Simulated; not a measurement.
## Single-point calculation, with input and output: Ga$_{4}$N$_{4}$O (part 1 of 2)

- system: Ga$_{4}$N$_{4}$O (slab, 9 atoms in the cell)
- method: DFT, PBE, plane waves, PAW, PAW set soft_1, spin-polarised

The structure derives from an entry of the Crystallography Open Database. Figures and captions count atoms from 1; the log counts them from 0 in places.

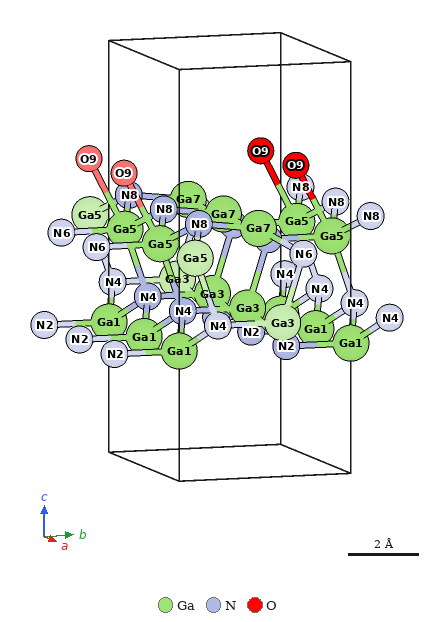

The structure as given in the input (ball-and-stick view of the 2 × 1 repeat of the cell, with the vacuum cut short, seen slightly off an axis; neighbours outside the cell are drawn fainter; atoms are numbered from 1 in the order of the input).

The input
```yaml
crystal:
  lattice:
    - [3.2186527257, 0.0, 0.0]
    - [0.0, 5.2434880734, 0.0]
    - [0.0, 0.0, 19.19107783]
  atoms:
    - { symbol: Ga, position: [0.0, 0.0008659249, 0.2084301901] }
    - { symbol: "N", position: [0.0, 0.6241340751, 0.2084301901] }
    - { symbol: Ga, position: [0.5, 0.5008659249, 0.2568456578] }
    - { symbol: "N", position: [0.5, 0.1241340751, 0.2568456578] }
    - { symbol: Ga, position: [0.5, 0.9918618155, 0.3610150163] }
    - { symbol: "N", position: [0.5, 0.6214454683, 0.3602829984] }
    - { symbol: Ga, position: [0.0, 0.4623164214, 0.3897090821] }
    - { symbol: "N", position: [0.0, 0.115521964, 0.4007632035] }
    - { symbol: O, position: [0.5, 0.7821886307, 0.4710732587], spin: 2.0 }
basis:
  ecutrho_ratio: 6
kpoints:
  mp_grid: { grid: [8, 5, 1] }
hamiltonian:
  xc: pbe
  pseudopotentials: { kind: paw, paw: { folder: soft_1 } }
scf:
  occupations: { method: gaussian, width: 0.05 }
  mixing: { preconditioner: resta }
  algorithm: density_mixing
output:
  forces: true
  eigenvalues: true
magnetization:
  spin_polarized: true
efield:
  axis: 3
  dipole_correction: true
  ramp_width: 0.04
```

Machine: 4 threads of Arm Neoverse N1, 98 GiB of memory available, shared host.

Run as:
```bash
dft run input.yaml --threads 4 --pin off --max-ram 12288MiB --backend cpu --events-out ev --progress --plain --runs-dir out
```

Output
```
Engine: dft, aarch64-unknown-linux-gnu
Pseudopotentials: kind: paw
Pseudopotential: Ga, paw, valence charge 13, recommended cutoff 420 eV (normal), [file]
Pseudopotential: N, paw, valence charge 5, recommended cutoff 420 eV (normal), [file]
Pseudopotential: O, paw, valence charge 6, recommended cutoff 420 eV (normal), [file]
Functional definition: PBE
  parameter kappa = 0.804
  parameter beta = 0.06672455060314922
  exchange = pbe_x(kappa = kappa, mu = beta*pi^2/3)
  correlation = pbe_c(beta = beta)
Crystal: 9 atoms, lattice volume = 323.887 Å³
Basis set: ecut = 420 eV, 6387 PW (Γ), exchange–correlation on 54×90×320 points (8 copies of the dense FFT grid, shifted against one another)
Bands: 49, of which v1, the nominal top of the filled ones, is band 39 counted from 1 (38 counted from 0)
Symmetry: 2 space group operations
k-points: 15 of 40 (time reversal used)
Non-local potential: Ga, projectors of the file, l = 0: 2, l = 1: 2, l = 2: 3, l = 3: 1
Non-local potential: N, projectors of the file, l = 0: 2, l = 1: 2, l = 2: 1
Non-local potential: O, projectors of the file, l = 0: 2, l = 1: 2, l = 2: 1
PAW form: soft (Blöchl's): semilocal exchange-correlation on the pseudo side does not see the compensation charge
PAW one-centre angular grid: Ga, 590 points (default); XC on 64 Gauss nodes
PAW one-centre angular grid: N, 110 points (default); XC on 64 Gauss nodes
PAW one-centre angular grid: O, 110 points (default); XC on 64 Gauss nodes
Initial density: superposition of atomic densities (neutral atoms: chi_scale 0, normalization atom)
Starting moments: Σ|m| = 2 μB on 1 of 9 sites
Initial wavefunctions: pseudopotential atomic-orbital guess
Functional: x = pbe(κ = 0.804, μ = 0.2195149727645171), c = pbe(β = 0.06672455060314922)
SCF iter   1: F=—  HF=-17239.215554 eV  |F-HF|=—  |Δ(HF+E_count)|=         —  Δρ=4.65e-2 (↑4.65e-2 ↓4.53e-2)  dr2=3.50e1  dr2_m=1.01e-1  M=2.000 μB ∫|m|=2.049 μB  β_m=0.30  ethr=3.10e-3  p=0.000 e·Å  D=3.58e-7 V/Å  ΔV_dip=-0.00 eV  dr2_dipole=4.06e-2  V_vac-E_F(+/−)=8.34/8.34 eV  ⟨swp⟩=6.8  Hψ=6371  notcnv=0  defer=2
efield: sawtooth ramp at fractional position 0.8198 (placed from the atoms, in the widest stretch of the axis that holds none; the zero of the levels goes with the place), width 0.0400; the density the first Hamiltonian is built on has a dipole p = 0.000 e·Å; the dipole correction subtracts the counter field D = 3.58e-7 V/Å, which shifts the + side's vacuum level by -0.00 eV against the − side's; the planar-averaged density in the ramp window peaks in size at 1.6e-6 e/Å³
preconditioner: resta → Resta (q_TF=auto, 2.152 Å⁻¹)  ε∞=2.5, the Penn estimate 2.5200982883346175  [insulator: Δε(μ)=0.105 eV  Ē_g=14.780 eV  σ=0.050 eV  W_gap=0.86  ℏωp=18.2 eV  vacuum switching on, ρ_ref=1.6e-2 e/Å³]
spin=Collinear: Resta preconditioning applied to the charge; magnetization (m = ρ↑ − ρ↓) channel mixes plain (no charge-response kernel on spin).
SCF iter   2: F=—  HF=-17231.286063 eV  |F-HF|=—  |Δ(HF+E_count)|=    7.93e0  Δρ=3.02e-2 (↑1.72e-2 ↓3.02e-2)  dr2=6.71e0  dr2_m=5.85e-1  M=1.870 μB ∫|m|=1.943 μB  β_m=0.30  ethr=3.10e-3  p=-0.061 e·Å  D=-3.39e-2 V/Å  ΔV_dip=0.65 eV  dr2_dipole=9.55e-1  V_vac-E_F(+/−)=7.72/7.07 eV  ⟨swp⟩=3.2  Hψ=3265  notcnv=0  defer=121  κ⁻¹=1.0e0(r=1)
preconditioner: resta → none: no Penn estimate of ε∞ (the spectrum reads as a metal's), so the residual is mixed unfiltered; type scf.mixing.eps_inf to filter at a value of your own  [metal: Δε(μ)=0.027 eV  Ē_g=14.925 eV  σ=0.050 eV  W_gap=0.29  ℏωp=18.2 eV]
SCF iter   3: F=—  HF=-17235.004144 eV  |F-HF|=—  |Δ(HF+E_count)|=    3.72e0  Δρ=4.32e-2 (↑4.15e-2 ↓4.32e-2)  dr2=1.11e2  dr2_m=5.95e-2  M=2.000 μB ∫|m|=2.170 μB  β_m=1.00  ethr=3.10e-3  p=-0.597 e·Å  D=-3.34e-1 V/Å  ΔV_dip=6.40 eV  dr2_dipole=4.19e1  V_vac-E_F(+/−)=9.00/2.60 eV  ⟨swp⟩=4.6  Hψ=2929  notcnv=0  defer=108  κ⁻¹=1.2e-1(r=2)
SCF iter   4: F=—  HF=-17230.686673 eV  |F-HF|=—  |Δ(HF+E_count)|=    4.32e0  Δρ=1.45e-2 (↑1.35e-2 ↓1.45e-2)  dr2=4.03e0  dr2_m=1.66e-1  M=1.666 μB ∫|m|=1.748 μB  β_m=0.30  ethr=3.10e-3  p=-0.050 e·Å  D=-2.80e-2 V/Å  ΔV_dip=0.54 eV  dr2_dipole=1.16e0  V_vac-E_F(+/−)=7.00/6.47 eV  ⟨swp⟩=3.4  Hψ=2369  notcnv=0  defer=125  κ⁻¹=6.0e-3(r=3)
SCF iter   5: F=—  HF=-17230.496131 eV  |F-HF|=—  |Δ(HF+E_count)|=   1.91e-1  Δρ=1.09e-2 (↑8.83e-3 ↓1.09e-2)  dr2=6.25e-1  dr2_m=9.67e-2  M=2.000 μB ∫|m|=2.058 μB  β_m=1.00  ethr=3.10e-3  p=-0.137 e·Å  D=-7.67e-2 V/Å  ΔV_dip=1.47 eV  dr2_dipole=2.60e-2  V_vac-E_F(+/−)=7.20/5.73 eV  ⟨swp⟩=2.5  Hψ=1928  notcnv=0  defer=112  κ⁻¹=8.8e-4(r=4)
SCF iter   6: F=—  HF=-17230.542520 eV  |F-HF|=—  |Δ(HF+E_count)|=   4.64e-2  Δρ=9.18e-3 (↑5.61e-3 ↓9.18e-3)  dr2=6.67e-1  dr2_m=2.99e-2  M=2.000 μB ∫|m|=2.098 μB  β_m=0.30  ethr=8.01e-4  p=-0.159 e·Å  D=-8.90e-2 V/Å  ΔV_dip=1.71 eV  dr2_dipole=1.17e-1  V_vac-E_F(+/−)=7.16/5.46 eV  ⟨swp⟩=2.4  Hψ=1779  notcnv=0  defer=112  κ⁻¹=2.4e-4(r=5)
SCF iter   7: F=—  HF=-17230.513332 eV  |F-HF|=—  |Δ(HF+E_count)|=   2.92e-2  Δρ=4.36e-3 (↑2.00e-3 ↓4.36e-3)  dr2=1.00e-1  dr2_m=1.44e-2  M=2.000 μB ∫|m|=2.111 μB  β_m=1.00  ethr=8.01e-4  p=-0.209 e·Å  D=-1.17e-1 V/Å  ΔV_dip=2.24 eV  dr2_dipole=8.94e-5  V_vac-E_F(+/−)=7.13/4.89 eV  ⟨swp⟩=2.3  Hψ=1805  notcnv=0  defer=115  κ⁻¹=4.5e-5(r=6)
SCF iter   8: F=—  HF=-17230.508880 eV  |F-HF|=—  |Δ(HF+E_count)|=   4.45e-3  Δρ=1.41e-3 (↑1.18e-3 ↓1.41e-3)  dr2=1.67e-2  dr2_m=1.84e-3  M=2.000 μB ∫|m|=2.123 μB  β_m=0.30  ethr=1.28e-4  p=-0.232 e·Å  D=-1.30e-1 V/Å  ΔV_dip=2.49 eV  dr2_dipole=2.49e-3  V_vac-E_F(+/−)=7.12/4.64 eV  ⟨swp⟩=2.5  Hψ=2453  notcnv=0  defer=127  κ⁻¹=2.3e-5(r=7)
SCF iter   9: F=—  HF=-17230.509903 eV  |F-HF|=—  |Δ(HF+E_count)|=   1.02e-3  Δρ=1.34e-3 (↑8.35e-4 ↓1.34e-3)  dr2=4.90e-3  dr2_m=2.17e-3  M=2.000 μB ∫|m|=2.124 μB  β_m=1.20  ethr=2.14e-5  p=-0.228 e·Å  D=-1.28e-1 V/Å  ΔV_dip=2.45 eV  dr2_dipole=6.77e-4  V_vac-E_F(+/−)=7.12/4.67 eV  ⟨swp⟩=1.5  Hψ=1536  notcnv=0  defer=127
Mixer restart at iter 9: flushing history
spin-set hold released at iteration 9 (site moments contracting): the magnetisation degrees of freedom join the quasi-Newton model from the next iteration; the mixer history was flushed
SCF iter  10: F=—  HF=-17230.513081 eV  |F-HF|=—  |Δ(HF+E_count)|=   3.18e-3  Δρ=1.53e-3 (↑5.28e-4 ↓1.53e-3)  dr2=1.75e-2  dr2_m=1.25e-3  M=2.000 μB ∫|m|=2.130 μB  β_m=1.20  ethr=6.28e-6  p=-0.214 e·Å  D=-1.19e-1 V/Å  ΔV_dip=2.29 eV  dr2_dipole=4.23e-3  V_vac-E_F(+/−)=7.11/4.82 eV  ⟨swp⟩=2.0  Hψ=2510  notcnv=0  defer=127  κ⁻¹=1.0e0(r=1)
density mixer auto → broyden: gapped, with many states about μ (density of states about μ 0.63 of a free-electron gas's, 44 screened modes)
SCF iter  11: F=—  HF=-17230.511972 eV  |F-HF|=—  |Δ(HF+E_count)|=   1.11e-3  Δρ=8.69e-4 (↑4.84e-4 ↓8.69e-4)  dr2=2.01e-3  dr2_m=1.54e-4  M=2.000 μB ∫|m|=2.133 μB  β_m=1.20  ethr=6.28e-6  p=-0.224 e·Å  D=-1.25e-1 V/Å  ΔV_dip=2.40 eV  dr2_dipole=2.13e-5  V_vac-E_F(+/−)=7.12/4.72 eV  ⟨swp⟩=2.1  Hψ=1685  notcnv=0  defer=124  κ⁻¹=3.9e-2(r=2)
SCF iter  12: F=—  HF=-17230.512687 eV  |F-HF|=—  |Δ(HF+E_count)|=   7.14e-4  Δρ=6.28e-4 (↑4.46e-4 ↓6.28e-4)  dr2=1.28e-3  dr2_m=2.91e-5  M=2.000 μB ∫|m|=2.135 μB  β_m=1.20  ethr=2.57e-6  p=-0.222 e·Å  D=-1.24e-1 V/Å  ΔV_dip=2.38 eV  dr2_dipole=2.15e-5  V_vac-E_F(+/−)=7.12/4.73 eV  ⟨swp⟩=1.9  Hψ=2042  notcnv=0  defer=124  κ⁻¹=1.5e-2(r=3)
SCF iter  13: F=—  HF=-17230.513268 eV  |F-HF|=—  |Δ(HF+E_count)|=   5.82e-4  Δρ=4.17e-4 (↑3.54e-4 ↓4.17e-4)  dr2=7.10e-4  dr2_m=6.19e-6  M=2.000 μB ∫|m|=2.136 μB  β_m=1.20  ethr=1.64e-6  p=-0.224 e·Å  D=-1.25e-1 V/Å  ΔV_dip=2.40 eV  dr2_dipole=3.22e-5  V_vac-E_F(+/−)=7.12/4.71 eV  ⟨swp⟩=2.0  Hψ=2031  notcnv=0  defer=124  κ⁻¹=4.6e-3(r=4)
SCF iter  14: F=—  HF=-17230.513922 eV  |F-HF|=—  |Δ(HF+E_count)|=   6.54e-4  Δρ=1.04e-4 (↑1.04e-4 ↓5.63e-5)  dr2=3.11e-5  dr2_m=1.36e-5  M=2.000 μB ∫|m|=2.137 μB  β_m=1.20  ethr=9.11e-7  p=-0.223 e·Å  D=-1.24e-1 V/Å  ΔV_dip=2.39 eV  dr2_dipole=6.74e-6  V_vac-E_F(+/−)=7.11/4.72 eV  ⟨swp⟩=2.0  Hψ=2493  notcnv=0  defer=124  κ⁻¹=1.2e-3(r=5)
SCF iter  15: F=—  HF=-17230.514033 eV  |F-HF|=—  |Δ(HF+E_count)|=   1.11e-4  Δρ=3.81e-5 (↑1.23e-5 ↓3.81e-5)  dr2=9.15e-6  dr2_m=9.73e-7  M=2.000 μB ∫|m|=2.137 μB  β_m=1.20  ethr=3.99e-8  p=-0.223 e·Å  D=-1.25e-1 V/Å  ΔV_dip=2.39 eV  dr2_dipole=3.59e-7  V_vac-E_F(+/−)=7.11/4.72 eV  ⟨swp⟩=2.6  Hψ=2611  notcnv=0  defer=124  κ⁻¹=1.3e-4(r=6)
SCF iter  16: F=—  HF=-17230.514039 eV  |F-HF|=—  |Δ(HF+E_count)|=   6.37e-6  Δρ=1.30e-5 (↑9.46e-6 ↓1.30e-5)  dr2=6.47e-7  dr2_m=7.59e-8  M=2.000 μB ∫|m|=2.137 μB  β_m=1.20  ethr=1.17e-8  p=-0.223 e·Å  D=-1.25e-1 V/Å  ΔV_dip=2.40 eV  dr2_dipole=3.60e-10  V_vac-E_F(+/−)=7.12/4.72 eV  ⟨swp⟩=2.0  Hψ=1758  notcnv=0  defer=124  κ⁻¹=2.0e-5(r=7)
SCF iter  17: F=—  HF=-17230.514044 eV  |F-HF|=—  |Δ(HF+E_count)|=   4.99e-6  Δρ=1.09e-5 (↑5.95e-6 ↓1.09e-5)  dr2=2.88e-7  dr2_m=6.31e-8  M=2.000 μB ∫|m|=2.137 μB  β_m=1.20  ethr=8.29e-10  p=-0.223 e·Å  D=-1.25e-1 V/Å  ΔV_dip=2.40 eV  dr2_dipole=1.36e-9  V_vac-E_F(+/−)=7.12/4.72 eV  ⟨swp⟩=2.0  Hψ=2514  notcnv=0  defer=124  κ⁻¹=2.4e-6(r=8)
SCF iter  18: F=—  HF=-17230.514048 eV  |F-HF|=—  |Δ(HF+E_count)|=   4.19e-6  Δρ=6.04e-6 (↑2.69e-6 ↓6.04e-6)  dr2=8.49e-8  dr2_m=1.88e-8  M=2.000 μB ∫|m|=2.137 μB  β_m=1.20  ethr=1.28e-10  p=-0.223 e·Å  D=-1.25e-1 V/Å  ΔV_dip=2.40 eV  dr2_dipole=5.63e-10  V_vac-E_F(+/−)=7.12/4.72 eV  ⟨swp⟩=16.4  Hψ=8592  notcnv=0  κ⁻¹=2.0e-6(r=8)
SCF iter  19: F=-17230.514049 eV  HF=-17230.514049 eV  |F-HF|=1.33e-7  |Δ(HF+E_count)|=   4.24e-7  Δρ=3.62e-6 (↑1.90e-6 ↓3.62e-6)  dr2=3.92e-8  dr2_m=5.64e-9  M=2.000 μB ∫|m|=2.137 μB  ethr=1.09e-10  p=-0.223 e·Å  D=-1.25e-1 V/Å  ΔV_dip=2.40 eV  dr2_dipole=3.89e-10  V_vac-E_F(+/−)=7.12/4.72 eV  ⟨swp⟩=5.0  Hψ=4864  notcnv=0
SCF 1 converged in 19 iterations: F = -17230.514049 eV  dr2 = 3.92e-8
  greatest PAW one-centre occupation: 0.996 electrons in one spin orbital (limit 2), on the Ga atom at site 4 (counted from 0), in its partial waves of l = 2
```
